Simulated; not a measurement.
# Optical spectrum of KI, level by level

How far do the settings move the optical read-outs of KI?

Main program and level: unnamed code; DFT, PBE, plane-wave PAW, default files, scalar-relativistic, independent-particle optical response without local fields.

## Step 1: Set-up

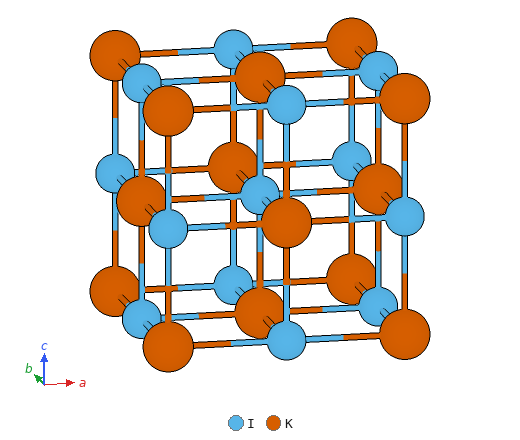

The starting structure, seen slightly off an axis (iodine blue, potassium orange). This picture shows the conventional cell, with its axes. Some periodic images of atoms are drawn too.

Coordinates:

```cif
data_structure
_symmetry_space_group_name_H-M 'Fm-3m'
_symmetry_Int_Tables_number 225
_cell_length_a 7.0655
_cell_length_b 7.0655
_cell_length_c 7.0655
_cell_angle_alpha 90.000
_cell_angle_beta 90.000
_cell_angle_gamma 90.000
_cell_volume 352.73
loop_
_atom_site_label
_atom_site_type_symbol
_atom_site_symmetry_multiplicity
_atom_site_Wyckoff_symbol
_atom_site_fract_x
_atom_site_fract_y
_atom_site_fract_z
_atom_site_occupancy
I1 I 4 b 0.50000 0.00000 0.00000 1
K1 K 4 a 0.00000 0.00000 0.00000 1
```

## Step 2: Spectrum

With the density converged, the vertical transitions are summed over the zone.

Input file input.yaml:

```yaml
crystal:
  lattice:
    - [0.0, 3.532775, 3.532775]
    - [3.532775, 0.0, 3.532775]
    - [3.532775, 3.532775, 0.0]
  atoms:
    - { symbol: I, position: [0.5, 0.5, 0.5] }
    - { symbol: K, position: [0.0, 0.0, 0.0] }
kpoints:
  mp_grid: { grid: [6, 6, 6] }
scf:
  occupations: { method: fixed }
hamiltonian:
  xc: pbe
  pseudopotentials: { kind: paw }
output:
  optics:
    e_range: [0, 22]
    de: 0.05
    sigma: 0.1
    nscf_kmesh: { grid: [10, 10, 10] }
    bands: { spectra_wanted_up_to: 22 }
```

Launch:

```sh
$ dft run input.yaml --threads 4 --pin off --max-ram 8192MiB --backend cpu --events-out ev --progress --plain --runs-dir out
```

Numbers of over 12 decimals in the logs are rounded to 6 here.

Log:

```text
[...]
Crystal: 2 atoms, lattice volume = 88.182 Å³
Basis set: ecut = 420 eV, 1759 PW (Γ)
Bands: 17, of which v1, the nominal top of the filled ones, is band 13 counted from 1 (12 counted from 0)
[...]
Space group: Fm-3m (ITA 225), of the structure as read, at distance tolerance 4.5e-5 Å
k-points: 16 of 216
[...]
preconditioner: auto → none  [insulator: Δε(μ)=3.960 eV  Ē_g=13.748 eV  n_scr=14 (ndim 8)  ℏωp=14.8 eV  f_vac=0.139  ε∞_Penn≈2.2]
[...]
SCF 1 converged in 9 iterations: F = -9053.689942 eV  dr2 = 6.41e-12
[...]
SCF converged after 9 iterations
Free energy (F): -9053.689942 eV
[...]
Fermi energy:    2.266727 eV
[...]
(head of the table of spectra)
# eps_inf(xx yy zz) = 3.239002 3.239002 3.239002
# eps_inf_bands = all
# eps_inf_summed_bands(xx yy zz) = 3.221412 3.221412 3.221412
# eps_inf_completed(xx yy zz) = 3.239002 3.239002 3.239002
# k_sum = mesh_cells
# eps2_relative_error = 0.0006
# eps_inf_relative_error = 0.0038
# f_sum_n_eff(xx yy zz) = 19.985174 19.985174 19.985174 of n_electrons = 26.000000
# f_sum_n_eff_momentum_only(xx yy zz) = 13.700439 13.700439 13.700439
# n_bands = 55
# n_bands_set_by = photon_energy
# valid_up_to_ev = 30.390513
# evaluated_top_ev = 75.900000
# all_electron_strengths = true
# band_completion = completed
# lanczos_steps = 5
# wanted_up_to_ev = 22.000000
# change_inside_cells = 0.0001 (estimated)
```

Elapsed: 9.4 s, on 4 threads of Intel Xeon Platinum 8488C (Sapphire Rapids), shared host; peak memory 0.97 GiB; 34 s of CPU time.

Read-outs, printed or worked out from the files:

```
electronic dielectric constant ε∞, mean over x, y and z (by symmetry where fewer were run) : 3.239
absorption onset, first axis (α over 10⁴ cm⁻¹, or the direct gap if that lies higher)      : 3.968 eV
main peak of Im epsilon, first axis                                                        : 7.731 eV
centre of weight of the strongest loss peak in the window                                  : 10.22 eV
least direct gap on the mesh                                                               : 3.967 eV
bands summed                                                                               : 55
spectra valid up to                                                                        : 30.39 eV
program's estimate of the k-sum error in Im epsilon                                        : 0.06 %
electrons in the f-sum                                                                     : 19.99
```

The Im ε, any direction has structure finer than the step of the table below, so its rows give means over 1 eV, whole bins alone (the curve runs from 0 to 22 eV). Peaks (eV: height): 6.0: 6.62, 7.8: 6.82, 10.9: 1.47, 13.0: 1.77, 20.6: 1.81.

Table of Im ε, any direction by photon energy; means over each step:

```
photon energy (eV)  Im ε, any direction
                 3                    0
                 4                0.245
                 5                 1.30
                 6                 5.69
                 7                 3.97
                 8                 4.76
                 9                 2.81
                10                0.649
                11                0.908
                12                0.631
                13                 1.45
                14                0.520
                15                0.298
                16                0.303
                17                0.310
                18                0.570
                19                0.755
                20                 1.06
                21                0.992
```

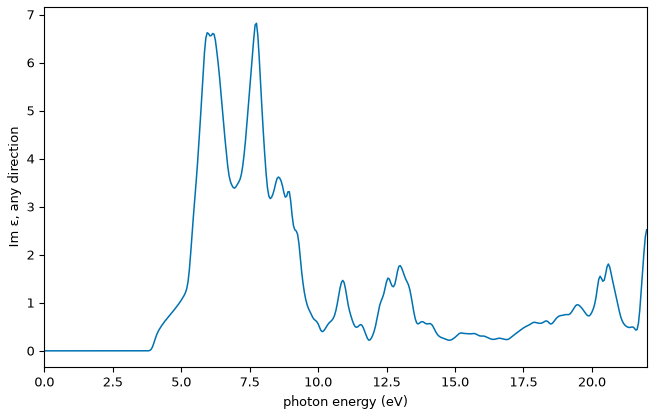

Im ε, any direction, plotted against photon energy.

## Step 3: Sum at the mesh points, 9×9×9

Without k·p interpolation the sum runs over the mesh points alone, as most programs do it; it is cheaper and noisier.

input.yaml: that of step 2 with these lines changed.

```diff
@@ -20,3 +20,4 @@
     sigma: 0.1
-    nscf_kmesh: { grid: [10, 10, 10] }
+    nscf_kmesh: { grid: [9, 9, 9] }
+    kdotp_interpolation: "off"
     bands: { spectra_wanted_up_to: 22 }
```

Log:

```text
[...]
Crystal: 2 atoms, lattice volume = 88.182 Å³
Basis set: ecut = 420 eV, 1759 PW (Γ)
Bands: 17, of which v1, the nominal top of the filled ones, is band 13 counted from 1 (12 counted from 0)
[...]
k-points: 16 of 216
[...]
SCF 1 converged in 9 iterations: F = -9053.689942 eV  dr2 = 6.41e-12
[...]
SCF converged after 9 iterations
Free energy (F): -9053.689942 eV
[...]
Fermi energy:    2.266727 eV
[...]
(head of the table of spectra)
# eps_inf(xx yy zz) = 3.238940 3.238940 3.238940
# eps_inf_bands = all
# eps_inf_summed_bands(xx yy zz) = 3.221352 3.221352 3.221352
# eps_inf_completed(xx yy zz) = 3.238940 3.238940 3.238940
# k_sum = mesh_points (output.optics.kdotp_interpolation: off)
# eps_inf_relative_error = 0.0019
# f_sum_n_eff(xx yy zz) = 19.990870 19.990870 19.990870 of n_electrons = 26.000000
# f_sum_n_eff_momentum_only(xx yy zz) = 13.700134 13.700134 13.700134
# n_bands = 55
# n_bands_set_by = photon_energy
# valid_up_to_ev = 30.549737
# evaluated_top_ev = 75.800000
# all_electron_strengths = true
# band_completion = completed
# lanczos_steps = 5
# wanted_up_to_ev = 22.000000
```

Elapsed: 3.6 s, on 4 threads; peak memory 0.48 GiB; 12 s of CPU time.

Read-outs, printed or worked out from the files:

```
centre of weight of the strongest loss peak in the window : 14.10 eV
spectra valid up to                                       : 30.55 eV
```

The sum runs over mesh points 0.17 Å⁻¹ apart with no interpolation, so peaks are partly noise of the mesh and static values carry its error.

The Im ε has structure finer than the step of the table below, so its rows give means over 1 eV, whole bins alone (the curve runs from 0 to 22 eV). Peaks (eV: height): base run 6.0: 6.62, 7.8: 6.82, 10.9: 1.47, 13.0: 1.77, 20.6: 1.81; sum at the mesh points, 9×9×9 5.6: 6.00, 6.0: 7.29, 6.2: 7.24, 7.3: 5.60, 7.8: 7.78, 8.4: 4.64, 8.8: 3.61.

The runs together. Im ε against photon energy; means over each step:

```
photon energy (eV)  base run  sum at the mesh points, 9×9×9
                 3         0                              0
                 4     0.245                          0.296
                 5      1.30                           1.10
                 6      5.69                           5.84
                 7      3.97                           4.08
                 8      4.76                           4.76
                 9      2.81                           2.68
                10     0.649                          0.664
                11     0.908                          0.925
                12     0.631                          0.632
                13      1.45                           1.45
                14     0.520                          0.519
                15     0.298                          0.291
                16     0.303                          0.302
                17     0.310                          0.310
                18     0.570                          0.579
                19     0.755                          0.736
                20      1.06                           1.05
                21     0.992                           1.01
```

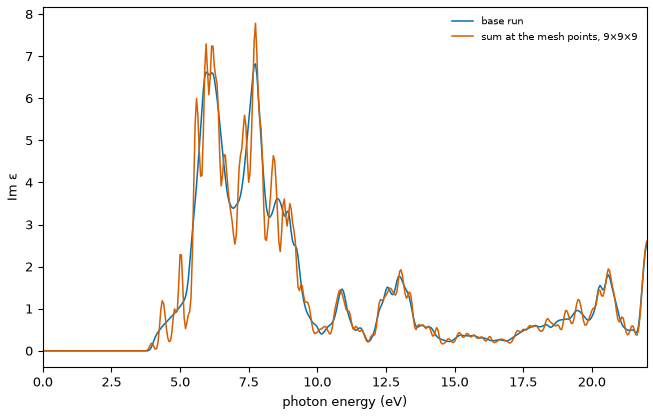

Im ε, plotted against photon energy.

ε∞ stays at 3.24, the least direct gap stays at 3.97 eV and the centre of weight of the strongest loss peak goes from 10.2 to 14.1 eV, in 39 % of the base run's time.

## Step 4: Norm-conserving files

The geometry of step 2 again, with the potentials and the cutoff changed.

Another family of potentials for the same physics.

This step: DFT, PBE, plane waves, norm-conserving files, scalar-relativistic, independent-particle optical response without local fields.

input.yaml, the sections that differ from step 3:

```yaml
hamiltonian:
  xc: pbe
  pseudopotentials: { kind: nc }
output:
  optics:
    e_range: [0, 22]
    de: 0.05
    sigma: 0.1
    nscf_kmesh: { grid: [10, 10, 10] }
    bands: { spectra_wanted_up_to: 22 }
# crystal, kpoints, scf: as in step 3
```

The cutoff isn't typed and follows the default for these files.

Log:

```text
[...]
Crystal: 2 atoms, lattice volume = 88.182 Å³
Basis set: ecut = 952.398519 eV, 5961 PW (Γ)
Bands: 12, of which v1, the nominal top of the filled ones, is band 8 counted from 1 (7 counted from 0)
[...]
k-points: 16 of 216
[...]
SCF 1 converged in 7 iterations: F = -1123.993585 eV  dr2 = 1.69e-10
[...]
SCF converged after 7 iterations
Free energy (F): -1123.993585 eV
[...]
Fermi energy:    1.390446 eV
[...]
(head of the table of spectra)
# eps_inf(xx yy zz) = 3.238240 3.238240 3.238240
# eps_inf_bands = all
# eps_inf_summed_bands(xx yy zz) = 3.233740 3.233740 3.233740
# eps_inf_completed(xx yy zz) = 3.238240 3.238240 3.238240
# k_sum = mesh_cells
# eps2_relative_error = 0.0005
# eps_inf_relative_error = 0.0039
# f_sum_n_eff(xx yy zz) = 14.509710 14.509710 14.509710 of n_electrons = 16.000000
# f_sum_n_eff_momentum_only(xx yy zz) = 16.305738 16.305738 16.305738
# n_bands = 51
# n_bands_set_by = photon_energy
# valid_up_to_ev = 30.359610
# evaluated_top_ev = 62.150000
# band_completion = completed
# lanczos_steps = 6
# wanted_up_to_ev = 22.000000
# change_inside_cells = 0.0000 (estimated)
```

Elapsed: 16 s, on 4 threads; peak memory 1.3 GiB.

This step gave:

| Quantity | Value |
| --- | --- |
| electronic dielectric constant ε∞, mean over x, y and z (by symmetry where fewer were run) | 3.238 |
| absorption onset, first axis (α over 10⁴ cm⁻¹, or the direct gap if that lies higher) | 3.965 eV |
| main peak of Im epsilon, first axis | 7.732 eV |
| centre of weight of the strongest loss peak in the window | 10.23 eV |
| least direct gap on the mesh | 3.963 eV |
| bands summed | 51 |
| spectra valid up to | 30.36 eV |
| program's estimate of the k-sum error in Im epsilon | 0.05 % |
| electrons in the f-sum | 14.51 |

The Im ε has structure finer than the step of the table below, so its rows give means over 1 eV, whole bins alone (the curve runs from 0 to 22 eV). Peaks (eV: height): base run 6.0: 6.62, 7.8: 6.82, 10.9: 1.47, 13.0: 1.77, 20.6: 1.81; norm-conserving files 6.0: 6.65, 7.8: 6.93, 10.9: 1.51, 13.0: 1.84, 20.6: 1.85.

The runs together. Im ε against photon energy; means over each step:

```
photon energy (eV)  base run  norm-conserving files
                 3         0                      0
                 4     0.245                  0.246
                 5      1.30                   1.30
                 6      5.69                   5.72
                 7      3.97                   4.02
                 8      4.76                   4.84
                 9      2.81                   2.85
                10     0.649                  0.662
                11     0.908                  0.933
                12     0.631                  0.656
                13      1.45                   1.50
                14     0.520                  0.541
                15     0.298                  0.313
                16     0.303                  0.321
                17     0.310                  0.322
                18     0.570                  0.584
                19     0.755                  0.770
                20      1.06                   1.08
                21     0.992                   1.02
```

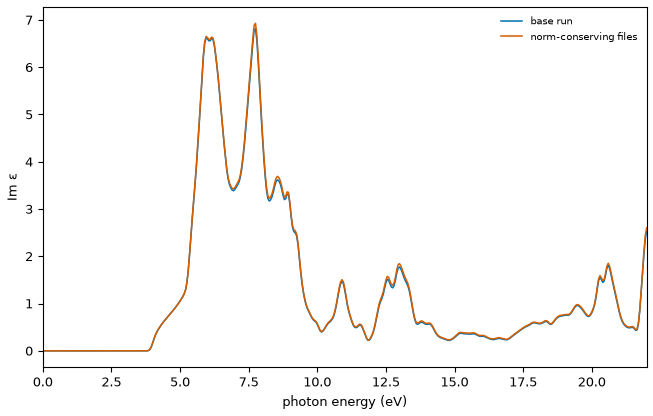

Im ε against photon energy.

ε∞ stays at 3.24, the least direct gap hardly moves (3.967 to 3.963 eV), the onset hardly moves (3.968 to 3.965 eV) and the main peak stays at 7.73 eV, at 1.7 times the base run's time.

## Step 5: The ladder

Times are for 4 threads of Intel Xeon Platinum 8488C (Sapphire Rapids), shared host. The runs compared:

```
no.                                              run  centre of weight of the strongest loss peak in the window (eV)  least direct gap on the mesh (eV)  electronic dielectric constant ε∞, mean over x, y and z (by symmetry where fewer were run)   time  memory (GiB)
  1                                         spectrum                                                           10.22                              3.967                                                                                       3.239  9.4 s          0.97
  2  sum at the mesh points, 9×9×9 (k not converged)                                                           14.10                              3.967                                                                                       3.239  3.6 s          0.48
  3                            norm-conserving files                                                           10.23                              3.963                                                                                       3.238   16 s           1.3
```

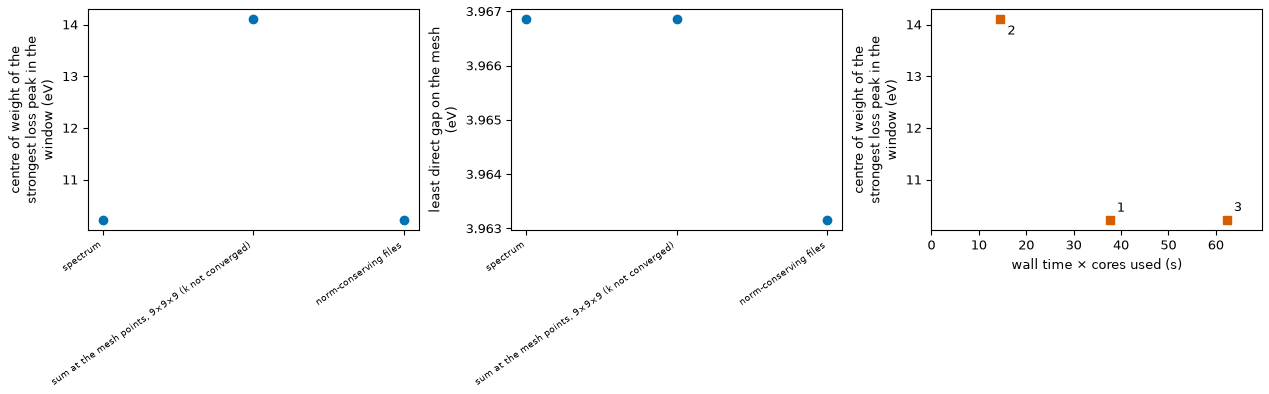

The series as plots; the last panel sets the first result against cost, with the runs numbered as in the table.

## Step 6: Outcome

```json
{
 "electronic dielectric constant ε∞, mean over x, y and z (by symmetry where fewer were run) (independent particles)": "3.24",
 "absorption onset, first axis (α over 10⁴ cm⁻¹, or the direct gap if that lies higher)": "3.97 eV",
 "main peak of Im epsilon, first axis": "7.73 eV",
 "centre of weight of the strongest loss peak in the window, first axis": "10.2 eV"
}
```

What this shows: ε∞ changes by under 1 % in “norm-conserving files” and “sum at the mesh points, 9×9×9”. Absorption passes 10⁴ cm⁻¹ from the direct gap on, 3.97 eV, in the ultraviolet, so the visible is passed. Excitons and phonon-assisted transitions are missing, and so are local fields; PBE gaps are as a rule too small, which pulls the onset down and ε∞ up. In the base run ε includes the program's bounded estimate of what the bands above those summed add. Spin-orbit coupling is left out although heavy atoms are present.

[Logs are printed without paths, hosts, clocks, repeated set-up lines and the standing remarks that a program may print on its own settings, such as how far it seeks lower states.]

[Hosts, paths, dates, database ids (printed as entryN), source tags and the programs' standing remarks are cut or masked in the printed files.]
